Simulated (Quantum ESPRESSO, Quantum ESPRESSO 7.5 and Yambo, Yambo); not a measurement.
# Beyond one shot: RbBr (Fm-3m)

Aim: iterate the self-energy on RbBr (Fm-3m) and follow the gap from cycle to cycle.

Program: Quantum ESPRESSO 7.5 and Yambo 5.3.0. Level of theory: PBE and many-body steps on it, plane waves. Results are calculated unless marked as measured.

The database entry behind the starting cell differs from later determinations by our own check (about 0.5 % short), so it need not match the best structure at ambient conditions.

## (1) The structure

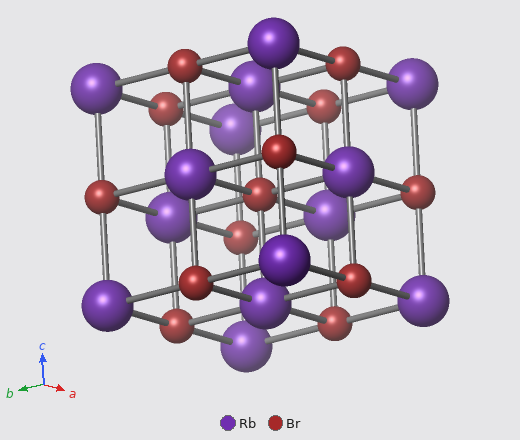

Start, viewed from a free direction; rubidium purple, bromine red. This picture shows the conventional cell, with its axes. Some periodic images of atoms are drawn too.

As a file:

```cif
data_structure
_symmetry_space_group_name_H-M 'Fm-3m'
_symmetry_Int_Tables_number 225
_cell_length_a 6.8540
_cell_length_b 6.8540
_cell_length_c 6.8540
_cell_angle_alpha 90.000
_cell_angle_beta 90.000
_cell_angle_gamma 90.000
_cell_volume 321.98
loop_
_atom_site_label
_atom_site_type_symbol
_atom_site_symmetry_multiplicity
_atom_site_Wyckoff_symbol
_atom_site_fract_x
_atom_site_fract_y
_atom_site_fract_z
_atom_site_occupancy
Rb1 Rb 4 a 0.00000 0.00000 0.00000 1
Br1 Br 4 b 0.50000 0.00000 0.00000 1
```

The cell and positions come from the Crystallography Open Database and are kept as given unless a step says otherwise.

## (2) Empty states on the mesh, 4×4×4 mesh, 195 bands

This step: Quantum ESPRESSO 7.5; DFT, PBE, plane waves, norm-conserving pseudopotentials.

The sums over transitions need many empty states on a uniform mesh; this step solves for them.

The input, pw.in:

```
&control
  calculation = 'nscf'
  prefix = 'x'
  outdir = 'o'
  pseudo_dir = 'pseudo'
/
&system
  ibrav = 0
  nat = 2
  ntyp = 2
  ecutwfc = 76.0
  nbnd = 195
  force_symmorphic = .true.
/
&electrons
  conv_thr = 1e-9
  electron_maxstep = 80
  diago_full_acc = .true.
  diago_thr_init = 5e-6
/
ATOMIC_SPECIES
  Rb 85.468 Rb.upf
  Br 79.904 Br.upf
CELL_PARAMETERS angstrom
  -0.0000000000 3.4270000000 3.4270000000
  3.4270000000 -0.0000000000 3.4270000000
  3.4270000000 3.4270000000 -0.0000000000
ATOMIC_POSITIONS crystal
  Rb 0.0000000000 0.0000000000 0.0000000000
  Br 0.5000000000 0.5000000000 0.5000000000
K_POINTS automatic
  4 4 4 0 0 0
```

The run is started by

```console
OMP_NUM_THREADS=1 mpirun -n 16 pw.x -nk 4 -in pw.in > pw.out
```

Output:

```text
Program PWSCF v.7.5 starts

     This program is part of the open-source Quantum ESPRESSO suite
     for quantum simulation of materials; please cite
         "P. Giannozzi et al., J. Phys.:Condens. Matter 21 395502 (2009);
         "P. Giannozzi et al., J. Phys.:Condens. Matter 29 465901 (2017);
         "P. Giannozzi et al., J. Chem. Phys. 152 154105 (2020);
     in publications or presentations arising from this work. More details at

     Atomic positions and unit cell read from directory:
     o/x.save/

     Message from routine setup:
[...]
k =-0.3536-0.3536 0.3536 (  6116 PWs)   bands (ev):

[...]
46.1279  46.1888  46.2049  49.0310  49.9487  51.7198  51.7198  52.7416
     [... 13 further rows ...]
    96.9658  97.0172  97.0494  97.5036  97.5036  97.9663  99.1614  99.1614
    99.2964  99.2965  99.5509

          k = 0.3536 0.0000 0.0000 (  6102 PWs)   bands (ev):

     [... further k-points ...]

     highest occupied, lowest unoccupied level (ev):     2.1322    6.4965

     XML data file, pseudopotentials, collected wavefunctions

=------------------------------------------------------------------------------=
   JOB DONE.
=------------------------------------------------------------------------------=
```

It took 8.1 s on 16 MPI ranks of AMD EPYC 7R43, shared host; peak memory 1.3 GiB; 2 min of CPU time.

Numbers from this step:

```
gap                                                           : 4.364 eV
k of the valence top                                          : 0, 0, 0
k of the conduction bottom                                    : 0, 0, 0
least direct gap                                              : 4.364 eV
k points computed                                             : 8
lowest point of the top converged band, above the valence top : 94.2073 eV
```

On this mesh the gap is 4.364 eV.

The density comes from a self-consistent run that is not shown.

## (3) Conversion and set-up

This step: Yambo 5.3.0; conversion and set-up on PBE, plane waves, norm-conserving pseudopotentials.

The states are converted to the many-body program's format and the q mesh is built.

The run is started by

```console
(cd o/x.save; p2y > p2y.log; mv SAVE ../..); yambo > setup.log
```

Output:

```text
 Yambo, version 5.3.0

 [02] CORE Variables Setup
 =========================

  [02.01] Unit cells
  ==================

  Cell kind             :  FCC
  Atoms in the cell     :  Rb  Br
  number of Rb atoms    :  1
  number of Br atoms    :  1

  List of atomic masses
  Mass of Rb    :  85.46800
  Mass of Br    :  79.90400

  List of atomic coordinates    : [cc]
  Rb1       :  0.000000  0.000000  0.000000  order 1
  Br1       :  6.476091  6.476091  6.476091  order 2

  Alat factors          :  6.476091  6.476091  6.476091 [a.u.]
  Direct lattice volume :  543.2114 [a.u.]
[...]
==========================================

 IBZ Q-points                                      :   8
 BZ  Q-points                                      :   64

 K/Q-points units:
 rlu = crystal or reduced units; cc = cartesian coordinates; iku = interal k-units

 Q [1]          [rlu]:  0.000000  0.000000  0.000000
 Q [2]          [rlu]:  0.20505E-16 -0.72508E-17  0.25000
 Q [3]          [rlu]: -0.41010E-16  0.14502E-16 -0.50000
[...]
Q [7]          [rlu]:  0.65704E-17 -0.50000     -0.50000
 Q [8]          [rlu]:  0.250000 -0.500000 -0.250000

  [03.01] X indexes
  =================

   [03.01.01] Sigma indexes
   ========================

 [06] Game Over & Game summary
```

## (4) G0W0

G0W0 replaces the xc potential by the self-energy, built once from these orbitals. Only a window of levels is corrected, while the sums run over the empty bands that the input names.

This step: G0W0 on PBE, plane waves, norm-conserving pseudopotentials.

The input, gw1.in:

```
HF_and_locXC
gw0
dyson
ppa
em1d
rim_cut
RandQpts= 1000000
RandGvec= 1 RL
EXXRLvcs= 76 Ry
VXCRLvcs= 304 Ry
Chimod= "HARTREE"
% BndsRnXp
 1 | 195 |
%
NGsBlkXp= 14.5 Ry
% LongDrXp
 1 | 1 | 1 |
%
% GbndRnge
 1 | 195 |
%
DysSolver= "n"
ExtendOut
PPAPntXp= 27.21138 eV
% QPkrange
 1 | 1 | 12 | 15 |
%
```

The run is started by

```console
OMP_NUM_THREADS=1 mpirun -n 16 yambo -F gw1.in -J gw1 -C gw1 > gw1.log
```

Output:

```text
 Yambo, version 5.3.0

 [02] CORE Variables Setup
 =========================

  [... cell, symmetries and grids as in the set-up ...]

  [02.05] Energies & Occupations
  ==============================

  [X] === General ===
  [X] Electronic Temperature                        :  0.000000  0.000000 [eV K]
  [X] Bosonic    Temperature                        :  0.000000  0.000000 [eV K]
  [X] Finite Temperature mode                       : no
  [X] El. density                                   :  0.32300E+24 [cm-3]
  [X] Fermi Level                                   :  2.132233 [eV]

  [X] === Gaps and Widths ===
  [X] Conduction Band Min                           :  4.364255 [eV]
  [X] Valence Band Max                              :  0.000000 [eV]
  [X] Filled Bands                                  :  13
  [X] Empty Bands                                   :   14  195
  [X] Direct Gap                                    :  4.364255 [eV]
  [X] Direct Gap localized at k                     :  1
  [X] Indirect Gap                                  :  4.364255 [eV]
  [X] Indirect Gap between kpts                     :  1  1
  [X] Last valence band width                       :  0.354274 [eV]
  [X] 1st conduction band width                     :  2.722712 [eV]

 [03] Transferred momenta grid and indexing
 ==========================================

 IBZ Q-points                                      :   8
 BZ  Q-points                                      :   64

 K/Q-points units:
 rlu = crystal or reduced units; cc = cartesian coordinates; iku = interal k-units

 Q [1]          [rlu]:  0.000000  0.000000  0.000000
 Q [2]          [rlu]:  0.20505E-16 -0.72508E-17  0.25000
 Q [3]          [rlu]: -0.41010E-16  0.14502E-16 -0.50000
 Q [4]          [rlu]: -0.32852E-17  0.25000      0.25000
 Q [5]          [rlu]:  0.34809E-16  0.25000      0.50000
 Q [6]          [rlu]:  0.99473E-16  0.25000     -0.25000
 Q [7]          [rlu]:  0.65704E-17 -0.50000     -0.50000
 Q [8]          [rlu]:  0.250000 -0.500000 -0.250000

 [04] Coloumb potential Random Integration (RIM)
 ===============================================

  [04.01] RIM initialization
  ==========================

  * Diagonal components only detected *

  8 x (sBL volume)        :  0.057080 [a.u.]
  sBZ random points       :  1000000
  Points outside the sBZ  :   7999624
  RL volume               :  0.456637 [a.u.]
  Integrated volume       :  0.456658 [a.u.]

  [04.02] RIM integrals
  =====================

  Gamma point sphere radius             :  0.069841 [a.u.]
  Points outside the sphere             :   799635
  [Int_sBZ(q=0) 1/q^2]*(Vol_sBZ)^(-1/3) =:  7.763403
                                 should be <:  7.795600

  Summary of Coulomb integrals for non-metallic bands |Q|[au] RIM/Bare

  Q [1] 0.100000E-4 0.995870 * Q [2] 0.210057 1.064399
  Q [4] 0.242553 1.062895 * Q [6] 0.343022 1.025542
  Q [5] 0.402229 1.018794 * Q [3] 0.420114 1.016436
  Q [7] 0.485106 1.013461 * Q [8] 0.542365 1.010414

 [05] Dipoles
 ============

  [05.01] Setup: observables and procedures
  =========================================

 [06] Dynamic Dielectric Matrix (PPA)
 ====================================

 [SLK-Inversion]  Pools        :   4
 [SLK-Inversion]  BLACS grid   :  2  2

 [WR./gw1//ndb.pp]---------------------------------------------------------------
  Brillouin Zone Q/K grids (IBZ/BZ)                :    8   64    8   64
  RL vectors                                       :   7343 [WF]
  Coulomb cutoff potential                         : none
  Electronic Temperature                           :  0.000000 [K]
  Bosonic    Temperature                           :  0.000000 [K]
  PPA    diel. fun.  energies                      : Perdew, Burke & Ernzerhof(X)+Perdew, Burke & Ernzerhof(C)
  wavefunctions                                    : Perdew, Burke & Ernzerhof(X)+Perdew, Burke & Ernzerhof(C)
  Global Gauge                                     : length
  X matrix size                                    :   537
  X band range                                     :    1  195
  X e/h energy range                               : -1.000000 -1.000000 [eV]
  X Time ordering                                  : R
  X Hxc Kernel                                     : HARTREE
  X Drude frequency                                :  0.000000  0.000000
  X poles                                          :  100.0000 [o/o]
  RL vectors in the sum                            :   7343
  [r,Vnl] included                                 : yes
  Field direction                                  :  0.577350E-5  0.577350E-5  0.577350E-5
  BZ energy Double Grid                            : no
  BZ energy DbGd points                            : 0
  BZ Q point size factor                           : -1.000000
  X Optical Averaged directions                    : none

 [07] Local Exchange-Correlation + Non-Local Fock
 ================================================

 [VXC] Plane waves :   48671
 [EXS] Plane waves :   6081

 QP @ state[ 1 ] K range:  1  1
 QP @ state[ 1 ] b range:  12  15

 [xc] Functional : Perdew, Burke & Ernzerhof(X)+Perdew, Burke & Ernzerhof(C)
 [xc] LIBXC used to calculate xc functional
  PP Number of Atomic Species                      :  2
  NLCC RL compoments                               :   48671
  PP Number of Atomic Species                      :  2
  NLCC RL compoments                               :   48671

 [xc] E_xc :  -16.27496 [Ha]
      E_xc :  -32.54992 [Ry]

  Local XC kind (lXC) : Perdew, Burke & Ernzerhof(X)+Perdew, Burke & Ernzerhof(C)
  Non-Local XC kind (nlXC) : Hartree-Fock

  Corrections @ K [1] :  [eV]
 <12|nlXC|12> = -19.38961  0.43383E-17 <12|lXC|12> = -14.22687 -0.75527E-15
 <13|nlXC|13> = -19.38962  0.15028E-16 <13|lXC|13> = -14.22687  0.000000
 <14|nlXC|14> = -3.637713 -0.10605E-17 <14|lXC|14> = -6.942250  0.000000
 <15|nlXC|15> = -3.251958 -0.41025E-18 <15|lXC|15> = -7.444603  0.000000

 [08] Dyson equation: Newton solver
 ==================================

  [08.01] G0W0 (W PPA)
  ====================

  [  GW  ] Bands range     :    1  195
  [GW/PPA] G damping       :  0.100000 [eV]

  QP @ state[ 1 ] K range:  1  1
  QP @ state[ 1 ] b range:  12  15

   Sc/G bands                                       :    1  195
   Sc/G damping                                     :  0.100000 ev
   Sc bands terminator                              : no
   Sx RL components                                 :   6081

   QP @ state[ 1 ] K range                          :  1  1
   QP @ state[ 1 ] b range                          :  12  15
   GF energies kind                                 : Perdew, Burke & Ernzerhof(X)+Perdew, Burke & Ernzerhof(C)
   GF WF`s kind                                     : Perdew, Burke & Ernzerhof(X)+Perdew, Burke & Ernzerhof(C)
   Xs energies kind                                 : Perdew, Burke & Ernzerhof(X)+Perdew, Burke & Ernzerhof(C)
   Xs WF`s kind                                     : Perdew, Burke & Ernzerhof(X)+Perdew, Burke & Ernzerhof(C)

 [11] Game Over & Game summary
```

This step gave:

```yaml
g0w0_gap_on_the_points_computed: 7.568 eV
starting_gap_on_the_mesh: 4.364 eV
k_of_the_valence_top: 0, 0, 0
k_of_the_conduction_bottom: 0, 0, 0
least_direct_g0w0_gap_on_the_computed_points: 7.568 eV
z_at_the_valence_top: 0.8264
z_at_the_conduction_bottom: 0.8768
```

The gap on the mesh goes from 4.36 eV to 7.57 eV, a correction of +3.20 eV.

## (5) evGW0, cycle 1

This step: evGW0 on PBE, plane waves, norm-conserving pseudopotentials.

gw3.in, as its differences from gw1.in of step 4:

```diff
@@ -25,3 +25,4 @@
 % QPkrange
- 1 | 1 | 12 | 15 |
+ 1 | 8 | 10 | 16 |
 %
+GfnQPdb= "E < ./gw2/ndb.QP"
```

The run is started by

```console
OMP_NUM_THREADS=1 mpirun -n 16 yambo -F gw3.in -J gw3,gw1_W -C gw3 > gw3.log
```

Output:

```text
 Yambo, version 5.3.0

 [02] CORE Variables Setup
 =========================

  [... cell, symmetries and grids as in the set-up ...]

  [02.05] Energies & Occupations
  ==============================

  [X] === General ===
  [X] Electronic Temperature                        :  0.000000  0.000000 [eV K]
  [X] Bosonic    Temperature                        :  0.000000  0.000000 [eV K]
  [X] Finite Temperature mode                       : no
  [X] El. density                                   :  0.32300E+24 [cm-3]
  [X] Fermi Level                                   :  2.132233 [eV]

  [X] === Gaps and Widths ===
  [X] Conduction Band Min                           :  4.364255 [eV]
  [X] Valence Band Max                              :  0.000000 [eV]
  [X] Filled Bands                                  :  13
  [X] Empty Bands                                   :   14  195
  [X] Direct Gap                                    :  4.364255 [eV]
  [X] Direct Gap localized at k                     :  1
  [X] Indirect Gap                                  :  4.364255 [eV]
  [X] Indirect Gap between kpts                     :  1  1
  [X] Last valence band width                       :  0.354274 [eV]
  [X] 1st conduction band width                     :  2.722712 [eV]

 [03] Transferred momenta grid and indexing
 ==========================================

 IBZ Q-points                                      :   8
 BZ  Q-points                                      :   64

 K/Q-points units:
 rlu = crystal or reduced units; cc = cartesian coordinates; iku = interal k-units

 Q [1]          [rlu]:  0.000000  0.000000  0.000000
 Q [2]          [rlu]:  0.20505E-16 -0.72508E-17  0.25000
 Q [3]          [rlu]: -0.41010E-16  0.14502E-16 -0.50000
[...]
[G+QP] Indirect Gap                               :  7.567773 [eV]
  [G+QP] Indirect Gap between kpts                  :  1  1
  [G+QP] Last valence band width                    :  0.347853 [eV]
  [G+QP] 1st conduction band width                  :  2.997085 [eV]

  [coarse-grid] Minimum Bare Gap        [ev]:  4.364255
  [coarse-grid] Minimum Gap Correction  [ev]:  3.203518

  Eqp @ K [1]
  -58.82035 -58.82035 -58.81838 -58.81838 -58.81838 -24.71048 -12.32139  -8.58464
   -8.58464     -8.10759      0.00000    -0.461642E-4 -0.270204E-3   7.56750      11.1173      11.1173
   10.85486  11.85842  11.85842  15.02515  20.50494  20.50494  20.50494  20.84926
[...]
Eqp @ K [2]
[...]
Eqp @ K [3]
[...]
Eqp @ K [4]
[...]
Eqp @ K [5]
[...]
[... 2 further k-points ...]
  Eqp @ K [8]
[...]
12.36014  14.90577  14.98026  15.05551  15.86852  15.86852  18.10406  18.82282
   18.82282  22.49014  22.62221  23.94887  23.94887  24.84658  24.84658  25.09464

 [07] Dipoles
 ============

  [07.01] Setup: observables and procedures
  =========================================

 [08] Dynamic Dielectric Matrix (PPA)
 ====================================

   Sc/G bands                                       :    1  195
   Sc/G damping                                     :  0.100000 ev
   Sc bands terminator                              : no
   Sx RL components                                 :   6081

   QP @ state[ 1 ] K range                          :   1   8
   QP @ state[ 1 ] b range                          :  10  16
   GF energies kind                                 : Perdew, Burke & Ernzerhof(X)+Perdew, Burke & Ernzerhof(C)+ E < ./gw2/ndb.QP + @E Fit
   GF WF`s kind                                     : Perdew, Burke & Ernzerhof(X)+Perdew, Burke & Ernzerhof(C)
   Xs energies kind                                 : Perdew, Burke & Ernzerhof(X)+Perdew, Burke & Ernzerhof(C)
   Xs WF`s kind                                     : Perdew, Burke & Ernzerhof(X)+Perdew, Burke & Ernzerhof(C)

 [13] Game Over & Game summary
```

This step gave:

```yaml
quasiparticle_gap_on_the_mesh: 7.801 eV
gap_of_the_density_functional_on_the_mesh: 4.364 eV
k_of_the_valence_top: 0, 0, 0
k_of_the_conduction_bottom: 0, 0, 0
least_direct_quasiparticle_gap_on_the_computed_points: 7.801 eV
z_at_the_valence_top: 0.8319
z_at_the_conduction_bottom: 0.9008
```

Against G0W0 in Yambo (4×4×4 mesh, 195 bands, screening to 197.3 eV, Godby-Needs plasmon pole), the gap moves by +0.233 eV.

The program's own table gives 8.118 eV, which is too large where the input levels are shifted: this version takes Σc at the unshifted level E₀, yet steps from the shifted one. The value above is the Newton step from E₀, E₀ + Z(Σc + Σx − Vxc), rebuilt from the printed columns.

## (6) evGW0, cycle 2

The corrected levels of the last cycle go back in.

gw4.in, as its differences from gw3.in of step 5:

```diff
@@ -27,2 +27,2 @@
 %
-GfnQPdb= "E < ./gw2/ndb.QP"
+GfnQPdb= "E < ./gw3_fix/ndb.QP"
```

The run is started by

```console
OMP_NUM_THREADS=1 mpirun -n 16 yambo -F gw4.in -J gw4,gw1_W -C gw4 > gw4.log
```

Output:

```text
 Yambo, version 5.3.0

 [02] CORE Variables Setup
 =========================

  [... cell, symmetries and grids as in the set-up ...]

  [02.05] Energies & Occupations
  ==============================

  [X] === General ===
  [X] Electronic Temperature                        :  0.000000  0.000000 [eV K]
  [X] Bosonic    Temperature                        :  0.000000  0.000000 [eV K]
  [X] Finite Temperature mode                       : no
  [X] El. density                                   :  0.32300E+24 [cm-3]
[...]
Sx RL components                                 :   6081

   QP @ state[ 1 ] K range                          :   1   8
   QP @ state[ 1 ] b range                          :  10  16
   GF energies kind                                 : Perdew, Burke & Ernzerhof(X)+Perdew, Burke & Ernzerhof(C)+ E < ./gw2/ndb.QP + @E Fit+ E < ./gw3_fix/
   GF WF`s kind                                     : Perdew, Burke & Ernzerhof(X)+Perdew, Burke & Ernzerhof(C)
   Xs energies kind                                 : Perdew, Burke & Ernzerhof(X)+Perdew, Burke & Ernzerhof(C)
   Xs WF`s kind                                     : Perdew, Burke & Ernzerhof(X)+Perdew, Burke & Ernzerhof(C)

 [13] Game Over & Game summary
```

This step gave:

| Property | Result |
| --- | --- |
| quasiparticle gap on the mesh | 7.817 eV |
| gap of the density functional on the mesh | 4.364 eV |
| k of the valence top | 0, 0, 0 |
| k of the conduction bottom | 0, 0, 0 |
| least direct quasiparticle gap on the computed points | 7.817 eV |

Against the cycle before, the gap moves by +0.016 eV.

The program's own table gives 8.151 eV, which is too large where the input levels are shifted: this version takes Σc at the unshifted level E₀, yet steps from the shifted one. The value above is the Newton step from E₀, E₀ + Z(Σc + Σx − Vxc), rebuilt from the printed columns.

[end of part 1 of 2]

[Paths, hosts, dates, memory and timing lines, banners, echoed tables and standing remarks are left out of the program output.]

[Logs are printed without paths, hosts, clocks, repeated set-up lines and the standing remarks that a program may print on its own settings, such as how far it seeks lower states.]

[Runs of the session that timed out or met a known fault of the program may be left out.]

[Hosts, paths, dates, database ids (printed as entryN), source tags and the programs' standing remarks are cut or masked in the printed files.]
